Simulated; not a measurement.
**Run report: EuMn₂Sb₂, single-point calculation (part 1 of 2)**

- system: EuMn₂Sb₂ (5 atoms in the cell)
- method: DFT PBEsol, scalar-relativistic, plane waves, PAW, spin-polarised

The structure derives from an entry of the Crystallography Open Database. Figures and captions count atoms from 1; the log counts them from 0 in places.

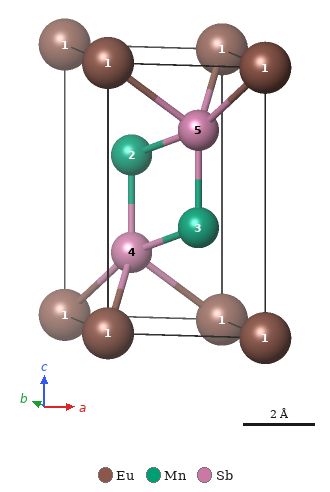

Figure 1. The input geometry (ball-and-stick view of the cell of the calculation, seen slightly off an axis; atoms are numbered from 1 in the order of the input). An atom can appear more than once, as a periodic image. Near neighbours in the periodic cell (some may lie outside the picture): Eu has 6 Sb at 3.32 Å; Mn has 4 Sb at 2.77 to 2.80 Å; Sb has 3 Eu at 3.32 Å and 4 Mn at 2.77 to 2.80 Å.

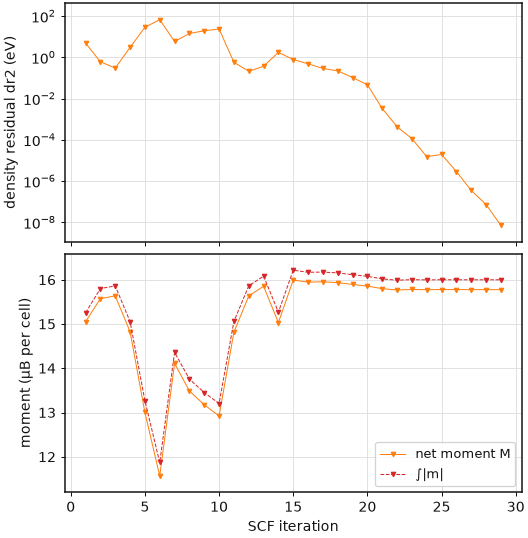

Figure 2. Convergence of the self-consistent field: density residual dr2 and magnetic moment against the SCF iteration. The residual falls unevenly and jumps up by a factor of two or more 5 times on the way down. The net moment goes from 15.1 to 15.8 μB per cell, with excursions between 11.6 and 16.0 on the way.

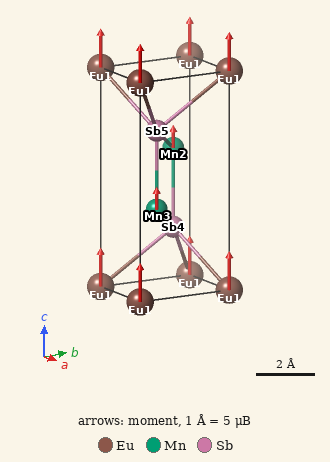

Figure 3. Magnetic moments of the sites as red arrows (ball-and-stick view of the cell of the calculation, seen slightly off an axis; atoms are numbered from 1 in the order of the input); small moments hardly show. The run is collinear, so the axis drawn is arbitrary. Site moments: Eu1 (6.85 μB); Mn2, Mn3 (4.04 μB). They are counted near the atoms and needn't add up to the moment of the cell.

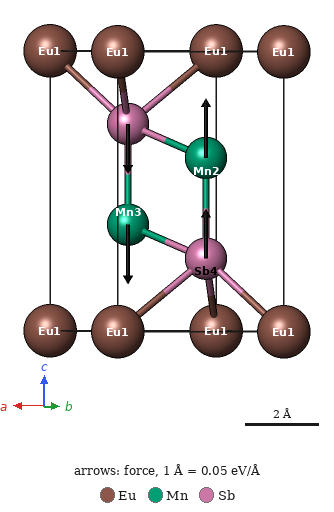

Figure 4. Forces on the atoms as black arrows (ball-and-stick view of the cell of the calculation, seen at an oblique angle; atoms are numbered from 1 in the order of the input). The largest act on Mn2, Mn3 (0.08 eV/Å); Sb4, Sb5 (0.07 eV/Å). The geometry is not a stationary point of this energy.

The input that produced these results follows, with the program's output.

**The input**
```yaml
crystal:
  lattice:
    - [4.58518449, 0.0, 0.0]
    - [-2.29259225, 3.97088625, 0.0]
    - [0.0, 0.0, 7.68544862]
  atoms:
    - { symbol: Eu, position: [0.0, 0.0, 0.0], spin: 7.0 }
    - { symbol: Mn, position: [0.3333333333, 0.6666666667, 0.62], spin: 3.5 }
    - { symbol: Mn, position: [0.6666666667, 0.3333333333, 0.38], spin: 3.5 }
    - { symbol: Sb, position: [0.3333333333, 0.6666666667, 0.26] }
    - { symbol: Sb, position: [0.6666666667, 0.3333333333, 0.74] }
basis:
  ecutwfc: 420
kpoints:
  mp_grid: { grid: [6, 6, 4] }
hamiltonian:
  xc: pbesol
scf:
  occupations: { method: gaussian, width: 0.1 }
  lower_state_search: "off"
output:
  forces: true
  stress: true
  eigenvalues: true
  populations: true
  hubbard: { sites: [{ species: Eu, l: f }] }
magnetization:
  spin_polarized: true
```

Launch command:
```bash
dft run input.yaml --threads 8 --pin off --max-ram 14336MiB --backend cpu --events-out ev --progress --plain --runs-dir out
```

**What the program printed**
```
Eu: projections on atomic orbitals take those of the free atom [Kr 4d10] 4f7 5s2 5p6 5d0 6s2, of charge +0.00 (hamiltonian.pseudopotentials.projection_atoms); the dataset's partial waves leave at most 1.0e-3 of an orbital's norm unspanned inside its sphere
Engine: dft, aarch64-unknown-linux-gnu
Pseudopotentials: kind: paw
Pseudopotential: Eu, paw, valence charge 17, recommended cutoff 420 eV (normal), Eu.paw
Pseudopotential: Mn, paw, valence charge 15, recommended cutoff 420 eV (normal), Mn.paw
Pseudopotential: Sb, paw, valence charge 15, recommended cutoff 420 eV (normal), Sb.paw
Functional definition: PBEsol
  exchange = pbesol_x
  correlation = pbesol_c
Crystal: 5 atoms, lattice volume = 139.931 Å³
Basis set: ecut = 420 eV, 2719 PW (Γ), exchange–correlation on 64×64×108 points (8 copies of the dense FFT grid, shifted against one another)
Bands: 55, of which v1, the nominal top of the filled ones, is band 39 counted from 1 (38 counted from 0)
Symmetry: 12 space group operations
Space group: P-3m1 (ITA 164), of the structure as read, at distance tolerance 5.2e-5 Å
Magnetic group: BNS 164.85 (UNI 1315), of the structure as read, at distance tolerance 5.2e-5 Å
k-points: 24 of 144
Non-local potential: Eu, projectors of the file, l = 0: 3, l = 1: 2, l = 2: 2, l = 3: 3
Non-local potential: Mn, projectors of the file, l = 0: 3, l = 1: 2, l = 2: 3, l = 3: 1
Non-local potential: Sb, projectors of the file, l = 0: 2, l = 1: 2, l = 2: 2, l = 3: 2
PAW form: soft (Blöchl's): semilocal exchange-correlation on the pseudo side does not see the compensation charge
PAW frozen core: Eu, regenerated for the run's functional, and the local potential with it (the file was generated under x = pbe(κ = 0.804, μ = 0.2195149727645171), c = pbe(β = 0.06672455060314922))
PAW frozen core: Mn, regenerated for the run's functional, and the local potential with it (the file was generated under x = pbe(κ = 0.804, μ = 0.2195149727645171), c = pbe(β = 0.06672455060314922))
PAW frozen core: Sb, regenerated for the run's functional, and the local potential with it (the file was generated under x = pbe(κ = 0.804, μ = 0.2195149727645171), c = pbe(β = 0.06672455060314922))
PAW one-centre angular grid: Eu, 590 points (default); XC on 64 Gauss nodes
PAW one-centre angular grid: Mn, 590 points (default); XC on 64 Gauss nodes
PAW one-centre angular grid: Sb, 590 points (default); XC on 64 Gauss nodes
Initial density: superposition of atomic densities (chi_scale 0.1, normalization cell)
Starting moments: Σ|m| = 14 μB on 3 of 5 sites
Initial wavefunctions: pseudopotential atomic-orbital guess
Functional: x = pbesol(κ = 0.804, μ = 0.12345679012345678), c = pbesol(β = 0.046)
```

The PBEsol single point behind this (5 atoms in its input) took 11 s on 8 threads of Arm Neoverse V1, with a peak memory of 0.91 GiB. The host was shared, so the time is rough. The program was a development build.
